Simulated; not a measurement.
# Bands by layer and vacuum level of the (111) face of fcc Cu (5-atom slab), part 2 of 3

How far below the vacuum do the levels of the (111) face of fcc Cu (5-atom slab) lie, and where along the normal do they sit?

What experiments report for this system:
- Work function, clean Cu(111) surface: 4.7 eV (secondary electron cutoff in photoemission; sputtered and annealed single crystal; 300 K). “Interplay of Adsorption Geometry and Work Function Evolution at the TCNE/Cu(111) Interface”, 2023, pmc:10749461.
- Band energy, Shockley surface state, binding energy of band minimum below Fermi level: 390 meV (photoemission; flat Cu(111), quoted for comparison; Comparison value quoted in passing; measurement temperature not given). Quoted in “The Nature of Surface States on Vicinal Cu (775): An STM and Photoemission Study”, 2014, arxiv:1405.5823.
- Band energy, Surface state at centre of (111) surface Brillouin zone, binding energy below Fermi level: 0.45 eV (ARPES, normal emission; clean single crystal, sputtered and annealed; Surface state, not a bulk band; needs a slab calculation). “Angle resolved Photoemission from Cu single crystals; Known Facts and a few Surprises about the Photoemission Process”, 2015, arxiv:1510.01460.

DFT, PBEsol, plane-wave PAW, scalar-relativistic; PAW set soft_1.

So far, work function, upper face (eV): step 2 (relaxing the atoms) 4.80.

### 3. Layer-resolved bands, DOS and potential

The main run: bands along the zone's path, each state's share in the top and middle regions, the DOS and the planar potential.

File input.yaml:

```yaml
crystal:
  lattice:
    - [2.556191014, 0.0, 0.0]
    - [1.278095507, 2.213726355, 0.0]
    - [0.0, 0.0, 22.3484848925]
  atoms:
    - { symbol: Cu, position: [0.0, 0.0, 0.6799899528] }
    - { symbol: Cu, position: [0.6666666667, 0.6666666667, 0.5902060961] }
    - { symbol: Cu, position: [0.3333333333, 0.3333333333, 0.5] }
    - { symbol: Cu, position: [0.0, 0.0, 0.4097939039] }
    - { symbol: Cu, position: [0.6666666667, 0.6666666667, 0.3200100472] }
kpoints:
  mp_grid: { grid: [18, 18, 1] }
scf:
  occupations: { method: fermi_dirac, width: 0.05 }
  n_extra_bands: 8
hamiltonian:
  xc: pbesol
  pseudopotentials: { kind: paw, paw: { folder: soft_1 }, xc_functional: pbe }
output:
  forces: true
  write_potential: true
  volumetric_format: []
  dos:
    projected: true
    de: 0.05
    e_range: [-30, 12]
    method: { smearing: { sigma: 0.15, scheme: gaussian } }
  eigenstates:
    kpoints:
      - [-0.33333333, 0.33333333, 0.0]
      - [-0.36666667, 0.31666667, 0.0]
      - [-0.4, 0.3, 0.0]
      - [-0.43333333, 0.28333333, 0.0]
      - [-0.46666667, 0.26666667, 0.0]
      - [0.5, 0.25, 0.0]
      # [... 40 more points ...]
      - [-0.36666667, 0.26666667, 0.0]
      - [-0.35, 0.3, 0.0]
    e_range: [-8.0, 4.0]
    unfold:
      supercell_matrix: [[1, 0, 0], [0, 1, 0], [0, 0, 1]]
      layers:
        axis: 3
        edges: [0.141027, 0.432346, 0.432446, 0.567554, 0.567654, 0.858973]
```

Launch:

```console
$ dft run input.yaml --threads 4 --pin off --max-ram 11264MiB --backend cpu --events-out ev --progress --plain --runs-dir out
```

Numbers of over 12 decimals in the logs are rounded to 6 here.

The program printed:

```text
[...]
Crystal: 5 atoms, lattice volume = 126.464 Å³
Basis set: ecut = 420 eV, 2529 PW (Γ), exchange–correlation on 36×36×300 points (8 copies of the dense FFT grid, shifted against one another)
Bands: 56, of which v1, the nominal top of the filled ones, is band 48 counted from 1 (47 counted from 0)
Symmetry: 12 space group operations
[...]
k-points: 37 of 324
[...]
SCF iter   1: F=—  HF=-32947.788270 eV  |F-HF|=—  |Δ(HF+E_count)|=         —  Δρ=1.93e-1  dr2=2.81e1  ethr=3.10e-3  ⟨swp⟩=8.3  Hψ=8640  notcnv=0  defer=11
[...]
SCF iter  12: F=-32942.702192 eV  HF=-32942.702192 eV  |F-HF|=6.25e-9  |Δ(HF+E_count)|=   1.49e-7  Δρ=6.39e-6  dr2=2.76e-8  ethr=1.05e-10  ⟨swp⟩=17.6  Hψ=17138  notcnv=0
SCF 1 converged in 12 iterations: F = -32942.702192 eV  dr2 = 2.76e-8
[...]
NSCF: frozen V_eff on 48 k-points
[...]
SCF converged after 12 iterations
Free energy (F): -32942.702192 eV
[...]
Internal energy: -32942.680999 eV  (E = F + TS)
E sigma→0 (E₀):  -32942.691596 eV
Entropy (-TS):   -0.021193 eV (-4.239 meV/atom)
Fermi energy:    5.035017 eV
[...]
--- Forces (eV/Å), atoms counted from 1 ---
  atom   1  Cu     0.00000000     0.00000000     0.03111130
  atom   2  Cu     0.00000000     0.00000000     0.02668696
  atom   3  Cu     0.00000000     0.00000000     0.00000000
  atom   4  Cu    -0.00000000    -0.00000000    -0.02668696
  atom   5  Cu    -0.00000000    -0.00000000    -0.03111130
  max |Σ_I F_I| component: 4.05e-18 eV/Å
--- Band table (eV; the first three rows and the last of 37) ---
  k-point 0: bands = [... 44 lower, 3.0377, 3.3231, 3.3231, 3.4345, 3.4345, 4.0557, 4.7948, 9.3707, ... 4 higher]
  k-point 1: bands = [... 44 lower, 3.1047, 3.1906, 3.3238, 3.3390, 3.4368, 4.2951, 5.0783, 9.4537, ... 4 higher]
  k-point 2: bands = [... 44 lower, 3.0447, 3.0653, 3.3253, 3.4431, 3.5414, 4.7781, 5.7194, 9.7006, ... 4 higher]
  k-point 36: bands = [... 44 lower, 3.3562, 8.2103, 8.2103, 8.4075, 8.7094, 9.2629, 9.2629, 10.3103, ... 4 higher]
```

It took 10 s on 4 threads of Arm Neoverse V1, shared host; peak memory 0.59 GiB; 39 s of CPU time.

Numbers from this step:

```
free energy                                    : -32942.7022 eV
energy at zero smearing                        : -32942.6916 eV
smearing term TS                               : 0.02119 eV
Fermi energy                                   : 5.035 eV
zero of energy                                 : Fermi level
share of occupied states in no projected shell : 0.0145 of the occupied states in the window
DOS at the Fermi level                         : 2.382 states/eV/cell
work function, upper face                      : 4.841 eV
work function, lower face                      : 4.841 eV
```

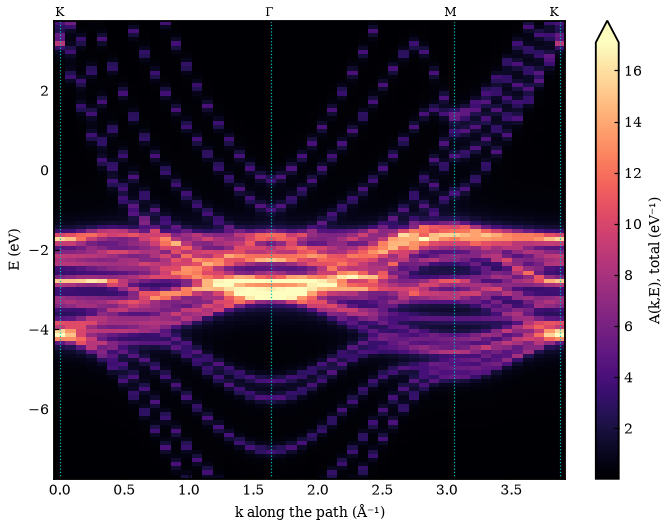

A(k,E), total over k along the path and E. Zero: Fermi level.

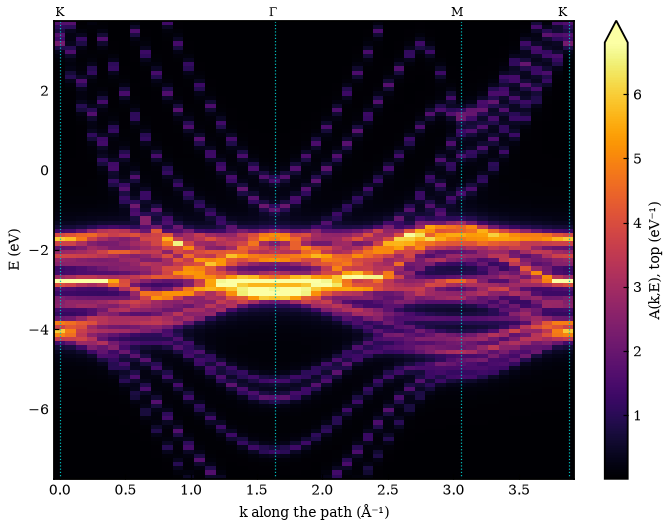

A(k,E), top over k along the path and E. Zero: Fermi level.

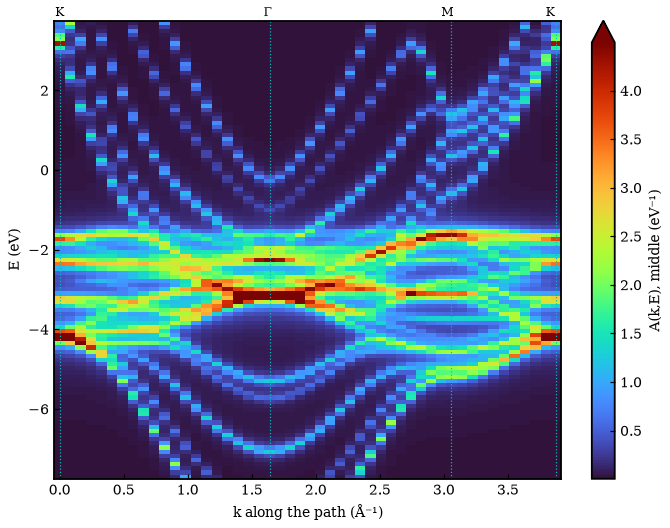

A(k,E), middle over k along the path and E. Zero: Fermi level.

Peaks of A(k,E) at the labelled points: for each region the eleven nearest the zero at most, each over 6 % of that point's highest, and the highest may be left out; weight and spread sum the levels within three half widths or 0.3 eV, so near peaks share levels. Peaks of the spectral function, the first 40 of 89 rows:

```
point  weight on  E (eV)  A (1/eV)  weight near the peak  rms spread of levels (eV)
    K      total   -4.12     17.64                     9                      0.142
    K      total   -3.84      10.7                     6                      0.117
    K      total    -3.4     6.444                     3                      0.082
    K      total   -3.26     9.613                     3                      0.082
    K      total    -2.8     15.42                     4                      0.025
    K      total   -2.32     10.19                     4                        0.1
    K      total   -2.16     8.908                     4                        0.1
    K      total   -1.74     15.66                     5                      0.047
    K      total    3.18     8.636                     3                      0.093
    K      total    3.36     5.401                     3                      0.093
    K        top   -4.04     5.961                 3.163                      0.146
    K        top   -3.84     4.894                 2.396                      0.113
    K        top   -3.42     2.565                 0.993                      0.086
    K        top   -3.26     2.956                 0.993                      0.086
    K        top    -2.8      7.51                 1.986                      0.025
    K        top   -2.32     3.023                 1.442                      0.097
    K        top   -2.14     3.839                 1.442                      0.097
    K        top   -1.76      5.99                 1.967                       0.05
    K        top    3.18     2.185                 0.824                      0.097
    K        top    3.36     1.718                 0.824                      0.097
    K     middle   -4.18     7.642                 2.625                      0.055
    K     middle   -3.26       3.7                 1.014                      0.057
    K     middle   -2.32     4.139                 1.115                      0.054
    K     middle   -1.72      3.76                 1.065                      0.035
    K     middle    3.18     4.261                  1.35                      0.085
    K     middle    3.36     1.962                  1.35                      0.085
    Γ      total   -7.04     3.983                     1                          0
    Γ      total   -5.74     4.155                     1                          0
    Γ      total   -5.28     4.184                     1                          0
    Γ      total   -3.14     26.12                     9                      0.077
    Γ      total   -2.78     18.52                     8                      0.144
    Γ      total   -2.22     16.52                     6                      0.111
    Γ      total      -2     11.07                     8                      0.213
    Γ      total    -1.7     12.11                     6                      0.167
    Γ      total   -1.62     11.84                     4                      0.056
    Γ      total   -0.98     4.458                     1                          0
    Γ      total   -0.24     4.169                     1                          0
    Γ        top   -7.04     1.322                 0.331                          0
    Γ        top   -5.74     1.799                 0.437                          0
    Γ        top   -5.28      1.46                 0.346                          0
```

The DOS has structure finer than the step of the table below, so its rows give means over 1 eV, whole bins alone (the curve runs from -11.2 to 6.97 eV). Peaks (eV: height): total -2.8: 19.8, -1.7: 23.0; Cu 3d -2.8: 19.1, -1.7: 22.6; Cu 4s -6.1: 0.994, -5.5: 1.32, -5.1: 1.18, 0.1: 1.28; Cu 4p* 2.9: 1.01, 5.0: 1.47, 5.9: 2.14, 6.6: 2.05.

* holds the states left over by the projection beside any projected weight of its own. DOS against E, zero at the Fermi level; means over each step; values in states/eV/cell:

| E (eV) | total | Cu 3d | Cu 4s | Cu 4p* |
| --- | --- | --- | --- | --- |
| -10 | 0.00422 | 0 | 0.00420 | 1.9e-5 |
| -9 | 0.219 | 0.00113 | 0.216 | 0.00177 |
| -8 | 0.479 | 0.0137 | 0.457 | 0.00783 |
| -7 | 0.706 | 0.0694 | 0.620 | 0.0166 |
| -6 | 1.18 | 0.341 | 0.807 | 0.0323 |
| -5 | 4.23 | 3.18 | 0.980 | 0.0721 |
| -4 | 9.69 | 9.21 | 0.335 | 0.149 |
| -3 | 16.3 | 15.7 | 0.406 | 0.210 |
| -2 | 18.3 | 17.9 | 0.359 | 0.106 |
| -1 | 3.12 | 2.36 | 0.636 | 0.127 |
| 0 | 1.56 | 0.486 | 0.729 | 0.345 |
| 1 | 1.57 | 0.271 | 0.716 | 0.578 |
| 2 | 1.43 | 0.145 | 0.511 | 0.776 |
| 3 | 1.11 | 0.0711 | 0.294 | 0.747 |
| 4 | 1.09 | 0.0562 | 0.349 | 0.680 |
| 5 | 1.82 | 0.0571 | 0.580 | 1.18 |
| 6 | 2.24 | 0.0383 | 0.516 | 1.68 |

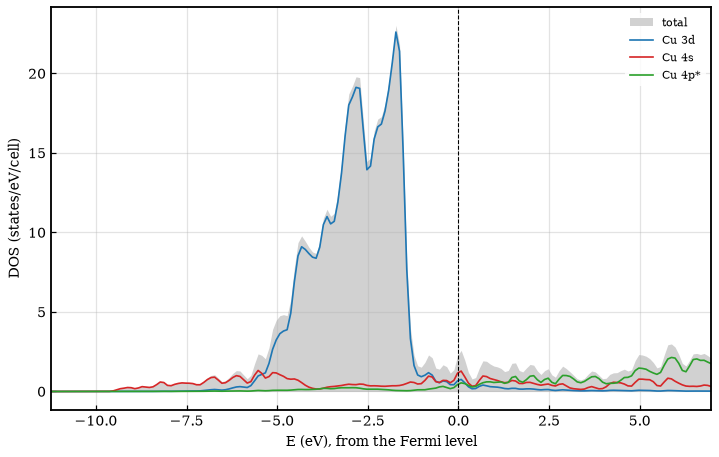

DOS, plotted against E.

Sums over each group's atoms; a table of it gives point samples, which can step over narrow peaks. The DOS of the group by E, zero at the Fermi level; 7 of 8 lines; values in states/eV:

```csv
E (eV),other layers: Cu 3d,layer 1: Cu 3d,layer 3: Cu 3d,layer 2: Cu 3d,other layers: Cu 4s,layer 1: Cu 4s,layer 2: Cu 4s
-10,0,0,0,0,0,0,0
-8,0.00388,0.00170,0.00256,0.00218,0.164,0.0478,0.117
-6,0.103,0.0353,0.0802,0.0675,0.318,0.147,0.171
-4,3.46,1.31,1.54,2.15,0.0840,0.0646,0.0194
-2,7.59,4.31,2.91,3.28,0.150,0.109,0.0415
0,0.278,0.153,0.123,0.124,0.491,0.305,0.186
2,0.0627,0.0328,0.0322,0.0299,0.196,0.0928,0.103
4,0.0155,0.00564,0.0124,0.00985,0.0864,0.0387,0.0476
6,0.0176,0.00936,0.00913,0.00829,0.254,0.170,0.0834
```

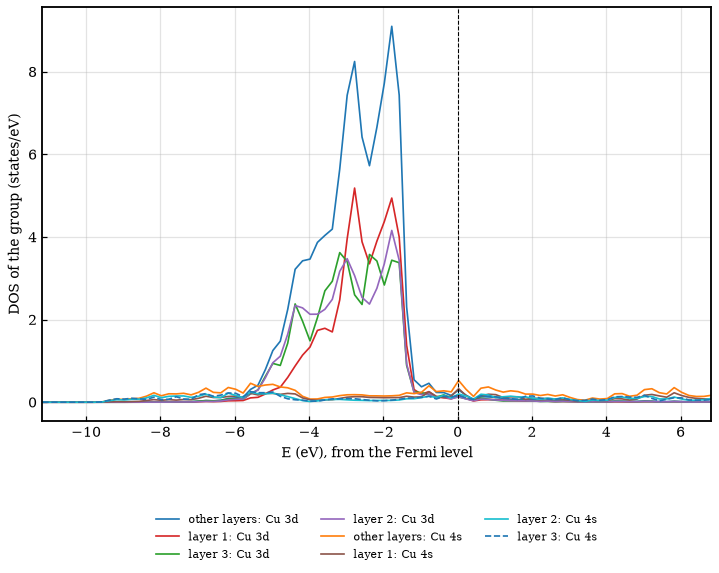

DOS of the group, plotted against E.

This run's widths, added to any smearing of the DOS itself: Gaussian 0.45 eV, Lorentzian 0.1 eV. Table of intensity by binding energy, zero at the Fermi level; values in % of the maximum within 13 eV:

```
binding energy (eV)  21.2 eV  40.8 eV  400 eV  1486.7 eV  8047.8 eV
                  0     2.41     2.31    2.36       3.17       19.7
                  2     97.3     97.3    97.3       97.3       97.2
                  4     48.9     47.1    48.9       49.5       54.6
                  6     2.59     2.45    2.61       4.24       38.7
                  8    0.398    0.378   0.414       1.33       20.9
                 10   0.0949   0.0925  0.0953      0.118      0.591
```

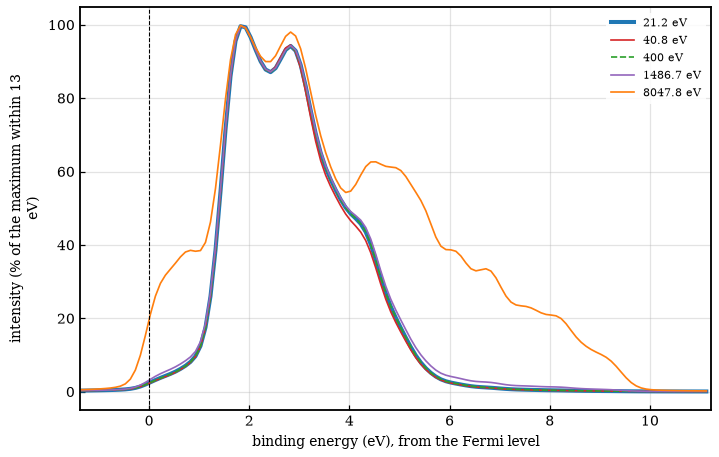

Intensity, plotted against binding energy.

Maxima picked by a test of local sharpness, so broad peaks and shoulders can be missing; peaks within 0.45 eV of a curve's cut are left out. Valence peaks, by row:

```
photon energy (eV)  binding energy (eV)  height (% of the maximum within 13 eV)  main shell  its share (%)
              21.2                  2.8                                   94.23       Cu 3d          99.73
              21.2                 1.85                                     100       Cu 3d          99.84
              40.8                  2.8                                   94.59       Cu 3d          99.86
              40.8                 1.85                                     100       Cu 3d          99.89
               400                 2.85                                   94.17       Cu 3d          99.83
               400                 1.85                                     100       Cu 3d          99.87
              1487                 2.85                                   94.34       Cu 3d          98.83
              1487                 1.85                                     100       Cu 3d          99.09
              8048                  6.7                                   33.52       Cu 4s          97.42
              8048                  4.5                                   62.77       Cu 4s          50.26
              8048                 2.85                                   98.06       Cu 3d          79.54
              8048                 1.85                                     100       Cu 3d           82.9
```

(Part 2 of 3 ends here.)

[Logs are printed without paths, hosts, clocks, repeated set-up lines and the standing remarks that a program may print on its own settings, such as how far it seeks lower states.]

[Hosts, paths, dates, database ids (printed as entryN), source tags and the programs' standing remarks are cut or masked in the printed files.]

[Maps of the electrostatic potential energy from the program leave out the sawtooth potential of an applied field or a dipole correction, so their vacuum need not be flat; work functions include it.]
